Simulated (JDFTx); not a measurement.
**Phonon bands calculation of NaF**

System: NaF (Fm-3m, 2 atoms in the cell).
Method: Kohn-Sham DFT of a periodic cell, PBE, PseudoDojo-SR-PBE-0.5-standard, no spin polarisation (JDFTx 1.7.0 (patched build)).

The structure derives from an entry of the Crystallography Open Database.

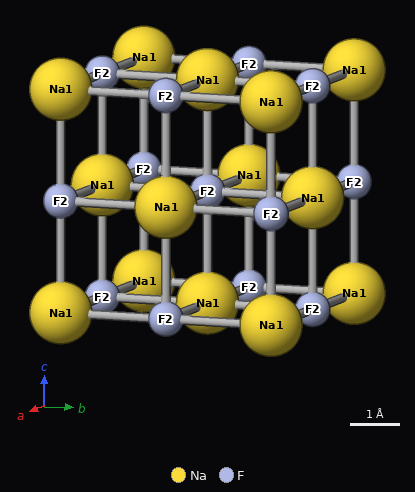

Figure 1. The input geometry (ball-and-stick view of the cell 4 times as large as that of the calculation, set on its symmetry axes, seen slightly off an axis; atoms are numbered from 1 in the order of the input). Near neighbours in the crystal (not all of them lie inside the picture): Na has 6 F at 2.32 Å; F has 6 Na at 2.32 Å.

The input
```
lattice Face-Centered Cubic 8.7683292183
coords-type Lattice
ion Na     0.0000000000     0.0000000000     0.0000000000 1
ion F      0.5000000000     0.5000000000     0.5000000000 1

ion-species pseudo/Na.upf
ion-species pseudo/F.upf
elec-cutoff 44 352
elec-ex-corr gga-PBE
kpoint-folding 4 4 4
elec-smearing Fermi 0.0018374661
elec-n-bands 14
electronic-SCF nIterations 100 energyDiffThreshold 1e-09
electronic-minimize nIterations 30 energyDiffThreshold 1e-7
forces-output-coords Cartesian

dump-name phonon.$VAR
initial-state run.$VAR
dump-only
phonon supercell 2 2 2 dr 0.1 saveHsub no T 100
```

Run on 1 thread of Intel Xeon @ 2.50GHz (Skylake/Cascade Lake), 16 GiB of memory available, shared host.

Launch command:
```bash
phonon -c 1 -i phonon.in -o phonon.out
```

Log
```
*************** JDFTx 1.7.0 (patched build) ***************

Input parsed successfully to the following command list (including defaults):
[... the input with its defaults ...]

---------- Setting up symmetries ----------

Found 48 point-group symmetries of the bravais lattice
Found 48 space-group symmetries with basis
Applied RMS atom displacement 0 bohrs to make symmetries exact.

---------- Initializing the Grid ----------
R =
[            0      4.38416      4.38416  ]
[      4.38416            0      4.38416  ]
[      4.38416      4.38416            0  ]
unit cell volume = 168.535
G =
[  -0.716577   0.716577   0.716577  ]
[   0.716577  -0.716577   0.716577  ]
[   0.716577   0.716577  -0.716577  ]
Minimum fftbox size, Smin = [  56  56  56  ]
Chosen fftbox size, S = [  56  56  56  ]

---------- Initializing tighter grid for wavefunction operations ----------
R =
[            0      4.38416      4.38416  ]
[      4.38416            0      4.38416  ]
[      4.38416      4.38416            0  ]
unit cell volume = 168.535
G =
[  -0.716577   0.716577   0.716577  ]
[   0.716577  -0.716577   0.716577  ]
[   0.716577   0.716577  -0.716577  ]
Minimum fftbox size, Smin = [  40  40  40  ]
Chosen fftbox size, S = [  40  40  40  ]

---------- Exchange Correlation functional ----------
Initalized PBE GGA exchange.
Initalized PBE GGA correlation.

---------- Setting up pseudopotentials ----------
Width of ionic core gaussian charges (only for fluid interactions / plotting) set to 0

Reading pseudopotential file 'pseudo/Na.upf':
  'Na' pseudopotential, 'PBE' functional
  Generated using ONCVPSP code by D. R. Hamann
  9 valence electrons, 3 orbitals, 4 projectors, 1001 radial grid points, with lMax = 1
    2S    l: 0   occupation:  2.0   eigenvalue: -2.085640
    2P    l: 1   occupation:  6.0   eigenvalue: -1.053708
    3S    l: 0   occupation:  1.0   eigenvalue: -0.100838
  Core radius for overlap checks: 1.48 bohrs.

Reading pseudopotential file 'pseudo/F.upf':
  'F' pseudopotential, 'PBE' functional
  Generated using ONCVPSP code by D. R. Hamann
  7 valence electrons, 2 orbitals, 5 projectors, 832 radial grid points, with lMax = 2
    2S    l: 0   occupation:  2.0   eigenvalue: -1.098789
    2P    l: 1   occupation:  5.0   eigenvalue: -0.408344
  Core radius for overlap checks: 1.56 bohrs.

Initialized 2 species with 2 total atoms.

Folded 1 k-points by 4x4x4 to 64 k-points.

---------- Setting up k-points, bands, fillings ----------
Reduced to 8 k-points under symmetry.
Computing the number of bands and number of electrons
Reading initial fillings from 'run.fillings'.
nElectrons:  16.000000   nBands: 14   nStates: 8

----- Setting up reduced wavefunction bases (one per k-point) -----
average nbasis = 2346.203 , ideal nbasis = 2349.436

---------- Setting up ewald sum ----------
Optimum gaussian width for ewald sums = 1.991212 bohr.
Real space sum over 1331 unit cells with max indices [  5  5  5  ]
Reciprocal space sum over 2197 terms with max indices [  6  6  6  ]

---------- Allocating electronic variables ----------
Reading eigenvalues from 'run.eigenvals'.
Initializing wave functions:  reading from 'run.wfns'

----- Initializing Supercell corresponding to k-point mesh -----
Lattice vector linear combinations in supercell:
[   4   0   0  ]
[   0   4   0  ]
[   0   0   4  ]
Supercell lattice vectors:
[  0  17.5367  17.5367  ]
[  17.5367  0  17.5367  ]
[  17.5367  17.5367  0  ]

----------- Energy evaluation at fixed state -------------
# Energy components:
   Eewald =      -41.8174543215743810
       EH =       22.7513229119521725
     Eloc =      -65.6153192019367850
      Enl =      -17.4494801461695381
      Exc =      -12.4966657461048740
 Exc_core =        0.6289790125436553
       KE =       44.1442255089321449
-------------------------------------
     Etot =      -69.8543919823576118
       TS =        0.0000000000000000
-------------------------------------
        F =      -69.8543919823576118

Fcut=1e-08 reduced nBands from 14 to 9 per unit cell.

------- Configuring supercell and perturbation modes -------

---------- Setting up symmetries ----------

Found 48 point-group symmetries of the bravais lattice
Found 48 space-group symmetries with basis (with translations restricted to unit cells)
Applied RMS atom displacement 0 bohrs to make symmetries exact.

Finding maximally-symmetric orthogonal basis for displacements:
 [ +0.000000 +0.000000 +1.000000 ] |Stabilizer|: 8
 [ +0.000000 +1.000000 +0.000000 ] |Stabilizer|: 8
 [ -1.000000 +0.000000 +0.000000 ] |Stabilizer|: 8

12 signed perturbations of the unit cell reduced to 2 under symmetries:
Na 0  [ +0.000000 +0.000000 +1.000000 ] 3.000000
F 0  [ +0.000000 +0.000000 +1.000000 ] 3.000000

Calculating unitary rotations of unit cell states under symmetries:
	Matrix elements valid for E < +0.877812 (Emax = +0.999339) due to incomplete degenerate subspaces.
	RMS unitarity error in valid subspaces: 1.449075e-05

########### Perturbed supercell calculation 1 of 2 #############

---------- Setting up symmetries ----------

Found 48 point-group symmetries of the bravais lattice
Found 8 space-group symmetries with basis
Applied RMS atom displacement 0 bohrs to make symmetries exact.

---------- Initializing the Grid ----------
R =
[            0      8.76833      8.76833  ]
[      8.76833            0      8.76833  ]
[      8.76833      8.76833            0  ]
unit cell volume = 1348.28
G =
[  -0.358289   0.358289   0.358289  ]
[   0.358289  -0.358289   0.358289  ]
[   0.358289   0.358289  -0.358289  ]
Minimum fftbox size, Smin = [  108  108  108  ]
Chosen fftbox size, S = [  112  112  112  ]

---------- Initializing tighter grid for wavefunction operations ----------
R =
[            0      8.76833      8.76833  ]
[      8.76833            0      8.76833  ]
[      8.76833      8.76833            0  ]
unit cell volume = 1348.28
G =
[  -0.358289   0.358289   0.358289  ]
[   0.358289  -0.358289   0.358289  ]
[   0.358289   0.358289  -0.358289  ]
Minimum fftbox size, Smin = [  76  76  76  ]
Chosen fftbox size, S = [  80  80  80  ]

---------- Exchange Correlation functional ----------
Initalized PBE GGA exchange.
Initalized PBE GGA correlation.

---------- Setting up pseudopotentials ----------
Width of ionic core gaussian charges (only for fluid interactions / plotting) set to 0

Reading pseudopotential file 'pseudo/Na.upf':
  'Na' pseudopotential, 'PBE' functional
  Generated using ONCVPSP code by D. R. Hamann
  9 valence electrons, 3 orbitals, 4 projectors, 1001 radial grid points, with lMax = 1
    2S    l: 0   occupation:  2.0   eigenvalue: -2.085640
    2P    l: 1   occupation:  6.0   eigenvalue: -1.053708
    3S    l: 0   occupation:  1.0   eigenvalue: -0.100838
  Core radius for overlap checks: 1.48 bohrs.

Reading pseudopotential file 'pseudo/F.upf':
  'F' pseudopotential, 'PBE' functional
  Generated using ONCVPSP code by D. R. Hamann
  7 valence electrons, 2 orbitals, 5 projectors, 832 radial grid points, with lMax = 2
    2S    l: 0   occupation:  2.0   eigenvalue: -1.098789
    2P    l: 1   occupation:  5.0   eigenvalue: -0.408344
  Core radius for overlap checks: 1.56 bohrs.

Initialized 2 species with 16 total atoms.

Folded 1 k-points by 2x2x2 to 8 k-points.

---------- Setting up k-points, bands, fillings ----------
Reduced to 4 k-points under symmetry.
Computing the number of bands and number of electrons
Calculating initial fillings.
nElectrons: 128.000000   nBands: 72   nStates: 4

----- Setting up reduced wavefunction bases (one per k-point) -----
average nbasis = 18769.625 , ideal nbasis = 18795.486

---------- Setting up ewald sum ----------
Optimum gaussian width for ewald sums = 2.815999 bohr.
Real space sum over 729 unit cells with max indices [  4  4  4  ]
Reciprocal space sum over 4913 terms with max indices [  8  8  8  ]

---------- Allocating electronic variables ----------
Skipped wave function initialization.

-------- Electronic minimization -----------
Will mix electronic density at each iteration.
	FillingsUpdate:  mu: +0.100000000  nElectrons: 128.000000
SCF: Cycle:  0   F: -558.750007577366432   dF: -9.306e-01   |Residual|: 6.364e-01   |deigs|: 3.628e-02
	FillingsUpdate:  mu: +0.100000000  nElectrons: 128.000000
SCF: Cycle:  1   F: -558.814646092741668   dF: -6.464e-02   |Residual|: 2.747e-01   |deigs|: 7.858e-03
	FillingsUpdate:  mu: +0.100000000  nElectrons: 128.000000
SCF: Cycle:  2   F: -558.834275494554845   dF: -1.963e-02   |Residual|: 3.918e-02   |deigs|: 5.032e-03
	FillingsUpdate:  mu: +0.100000000  nElectrons: 128.000000
SCF: Cycle:  3   F: -558.834663350430901   dF: -3.879e-04   |Residual|: 1.680e-02   |deigs|: 9.114e-04
	FillingsUpdate:  mu: +0.100000000  nElectrons: 128.000000
SCF: Cycle:  4   F: -558.834868531081270   dF: -2.052e-04   |Residual|: 5.588e-03   |deigs|: 8.964e-04
	FillingsUpdate:  mu: +0.100000000  nElectrons: 128.000000
SCF: Cycle:  5   F: -558.834919196868100   dF: -5.067e-05   |Residual|: 3.250e-03   |deigs|: 5.989e-04
	FillingsUpdate:  mu: +0.100000000  nElectrons: 128.000000
SCF: Cycle:  6   F: -558.834927171717254   dF: -7.975e-06   |Residual|: 1.426e-03   |deigs|: 1.991e-04
	FillingsUpdate:  mu: +0.100000000  nElectrons: 128.000000
SCF: Cycle:  7   F: -558.834928395213069   dF: -1.223e-06   |Residual|: 4.014e-04   |deigs|: 5.310e-05
	FillingsUpdate:  mu: +0.100000000  nElectrons: 128.000000
SCF: Cycle:  8   F: -558.834928757435819   dF: -3.622e-07   |Residual|: 1.855e-04   |deigs|: 3.698e-05
	FillingsUpdate:  mu: +0.100000000  nElectrons: 128.000000
SCF: Cycle:  9   F: -558.834928840852513   dF: -8.342e-08   |Residual|: 8.467e-05   |deigs|: 3.138e-05
	FillingsUpdate:  mu: +0.100000000  nElectrons: 128.000000
SCF: Cycle: 10   F: -558.834928868745351   dF: -2.789e-08   |Residual|: 5.885e-05   |deigs|: 3.521e-05
	FillingsUpdate:  mu: +0.100000000  nElectrons: 128.000000
SCF: Cycle: 11   F: -558.834928877319498   dF: -8.574e-09   |Residual|: 2.033e-05   |deigs|: 3.019e-05
	FillingsUpdate:  mu: +0.100000000  nElectrons: 128.000000
SCF: Cycle: 12   F: -558.834928880130064   dF: -2.811e-09   |Residual|: 4.673e-06   |deigs|: 3.196e-05
	FillingsUpdate:  mu: +0.100000000  nElectrons: 128.000000
SCF: Cycle: 13   F: -558.834928881078895   dF: -9.488e-10   |Residual|: 4.551e-06   |deigs|: 3.838e-05
	FillingsUpdate:  mu: +0.100000000  nElectrons: 128.000000
SCF: Cycle: 14   F: -558.834928881401083   dF: -3.222e-10   |Residual|: 5.666e-06   |deigs|: 4.428e-05
SCF: Converged (|Delta E|<1.000000e-09 for 2 iters).

Setting wave functions to eigenvectors of Hamiltonian
Energy change: 2.58722e-05 / unit cell
RMS force: 0.000684454

Applied translational invariance (net force) relative correction: 0.000927971

########### Perturbed supercell calculation 2 of 2 #############

---------- Setting up symmetries ----------

Found 48 point-group symmetries of the bravais lattice
Found 8 space-group symmetries with basis
Applied RMS atom displacement 7.45165e-17 bohrs to make symmetries exact.

---------- Initializing the Grid ----------
R =
[            0      8.76833      8.76833  ]
[      8.76833            0      8.76833  ]
[      8.76833      8.76833            0  ]
unit cell volume = 1348.28
G =
[  -0.358289   0.358289   0.358289  ]
[   0.358289  -0.358289   0.358289  ]
[   0.358289   0.358289  -0.358289  ]
Minimum fftbox size, Smin = [  108  108  108  ]
Chosen fftbox size, S = [  112  112  112  ]

---------- Initializing tighter grid for wavefunction operations ----------
R =
[            0      8.76833      8.76833  ]
[      8.76833            0      8.76833  ]
[      8.76833      8.76833            0  ]
unit cell volume = 1348.28
G =
[  -0.358289   0.358289   0.358289  ]
[   0.358289  -0.358289   0.358289  ]
[   0.358289   0.358289  -0.358289  ]
Minimum fftbox size, Smin = [  76  76  76  ]
Chosen fftbox size, S = [  80  80  80  ]

---------- Exchange Correlation functional ----------
Initalized PBE GGA exchange.
Initalized PBE GGA correlation.

---------- Setting up pseudopotentials ----------
Width of ionic core gaussian charges (only for fluid interactions / plotting) set to 0

Reading pseudopotential file 'pseudo/Na.upf':
  'Na' pseudopotential, 'PBE' functional
  Generated using ONCVPSP code by D. R. Hamann
  9 valence electrons, 3 orbitals, 4 projectors, 1001 radial grid points, with lMax = 1
    2S    l: 0   occupation:  2.0   eigenvalue: -2.085640
    2P    l: 1   occupation:  6.0   eigenvalue: -1.053708
    3S    l: 0   occupation:  1.0   eigenvalue: -0.100838
  Core radius for overlap checks: 1.48 bohrs.

Reading pseudopotential file 'pseudo/F.upf':
  'F' pseudopotential, 'PBE' functional
  Generated using ONCVPSP code by D. R. Hamann
  7 valence electrons, 2 orbitals, 5 projectors, 832 radial grid points, with lMax = 2
    2S    l: 0   occupation:  2.0   eigenvalue: -1.098789
    2P    l: 1   occupation:  5.0   eigenvalue: -0.408344
  Core radius for overlap checks: 1.56 bohrs.

Initialized 2 species with 16 total atoms.

Folded 1 k-points by 2x2x2 to 8 k-points.

---------- Setting up k-points, bands, fillings ----------
Reduced to 4 k-points under symmetry.
Computing the number of bands and number of electrons
Calculating initial fillings.
nElectrons: 128.000000   nBands: 72   nStates: 4

----- Setting up reduced wavefunction bases (one per k-point) -----
average nbasis = 18769.625 , ideal nbasis = 18795.486

---------- Setting up ewald sum ----------
Optimum gaussian width for ewald sums = 2.815999 bohr.
Real space sum over 729 unit cells with max indices [  4  4  4  ]
Reciprocal space sum over 4913 terms with max indices [  8  8  8  ]

---------- Allocating electronic variables ----------
Skipped wave function initialization.

-------- Electronic minimization -----------
Will mix electronic density at each iteration.
	FillingsUpdate:  mu: +0.100000000  nElectrons: 128.000000
SCF: Cycle:  0   F: -558.780002658646026   dF: -4.183e-01   |Residual|: 3.743e-01   |deigs|: 1.756e-02
	FillingsUpdate:  mu: +0.100000000  nElectrons: 128.000000
SCF: Cycle:  1   F: -558.821562777050758   dF: -4.156e-02   |Residual|: 1.566e-01   |deigs|: 3.503e-03
	FillingsUpdate:  mu: +0.100000000  nElectrons: 128.000000
SCF: Cycle:  2   F: -558.834324852616646   dF: -1.276e-02   |Residual|: 2.972e-02   |deigs|: 3.010e-03
	FillingsUpdate:  mu: +0.100000000  nElectrons: 128.000000
SCF: Cycle:  3   F: -558.834709430080920   dF: -3.846e-04   |Residual|: 1.220e-02   |deigs|: 1.371e-03
	FillingsUpdate:  mu: +0.100000000  nElectrons: 128.000000
SCF: Cycle:  4   F: -558.834886805030237   dF: -1.774e-04   |Residual|: 5.515e-03   |deigs|: 9.978e-04
	FillingsUpdate:  mu: +0.100000000  nElectrons: 128.000000
SCF: Cycle:  5   F: -558.834916659330702   dF: -2.985e-05   |Residual|: 5.382e-03   |deigs|: 2.434e-04
	FillingsUpdate:  mu: +0.100000000  nElectrons: 128.000000
SCF: Cycle:  6   F: -558.834931358985955   dF: -1.470e-05   |Residual|: 7.257e-04   |deigs|: 2.473e-04
	FillingsUpdate:  mu: +0.100000000  nElectrons: 128.000000
SCF: Cycle:  7   F: -558.834932171489527   dF: -8.125e-07   |Residual|: 3.643e-04   |deigs|: 2.459e-05
	FillingsUpdate:  mu: +0.100000000  nElectrons: 128.000000
SCF: Cycle:  8   F: -558.834932363302983   dF: -1.918e-07   |Residual|: 1.806e-04   |deigs|: 1.278e-05
	FillingsUpdate:  mu: +0.100000000  nElectrons: 128.000000
SCF: Cycle:  9   F: -558.834932411771433   dF: -4.847e-08   |Residual|: 4.697e-05   |deigs|: 9.126e-06
	FillingsUpdate:  mu: +0.100000000  nElectrons: 128.000000
SCF: Cycle: 10   F: -558.834932420191990   dF: -8.421e-09   |Residual|: 2.895e-05   |deigs|: 2.161e-06
	FillingsUpdate:  mu: +0.100000000  nElectrons: 128.000000
SCF: Cycle: 11   F: -558.834932422599991   dF: -2.408e-09   |Residual|: 2.037e-05   |deigs|: 1.638e-06
	FillingsUpdate:  mu: +0.100000000  nElectrons: 128.000000
SCF: Cycle: 12   F: -558.834932423481405   dF: -8.814e-10   |Residual|: 6.026e-06   |deigs|: 1.704e-06
	FillingsUpdate:  mu: +0.100000000  nElectrons: 128.000000
SCF: Cycle: 13   F: -558.834932423689906   dF: -2.085e-10   |Residual|: 2.051e-06   |deigs|: 9.868e-07
SCF: Converged (|Delta E|<1.000000e-09 for 2 iters).

Setting wave functions to eigenvectors of Hamiltonian
Energy change: 2.54294e-05 / unit cell
RMS force: 0.000663153

Applied translational invariance (net force) relative correction: 6.36692e-06

Refining force matrix in reciprocal space:
	Corrected hermiticity relative error: 0.000340708
	Corrected translational invariance relative error: 0.00029172

Finalizing force matrix in real space:
	Corrected gamma-point derivative relative error: 6.30935e-18
	Hermiticity relative error: 4.82189e-18
	Translational invariance relative error: 3.20125e-17

Phonon free energy components (per unit cell) at T = 100 K:
	ZPE:          0.003022
	Evib:         0.003330
	TSvib:        0.000433
	Avib:         0.002897

Done!
```

Results in brief

| quantity | value |
| --- | --- |
| outcome | converged |
| space group (tolerance 0.01 Å) | Fm-3m (225) |
| wall time | 10 min |
| peak memory | 0.65 GiB |

Remarks

Points of doubt noted for this run: coarse mesh; small supercell. The k-point mesh is coarse for a cell of this size, so the results may not be converged.
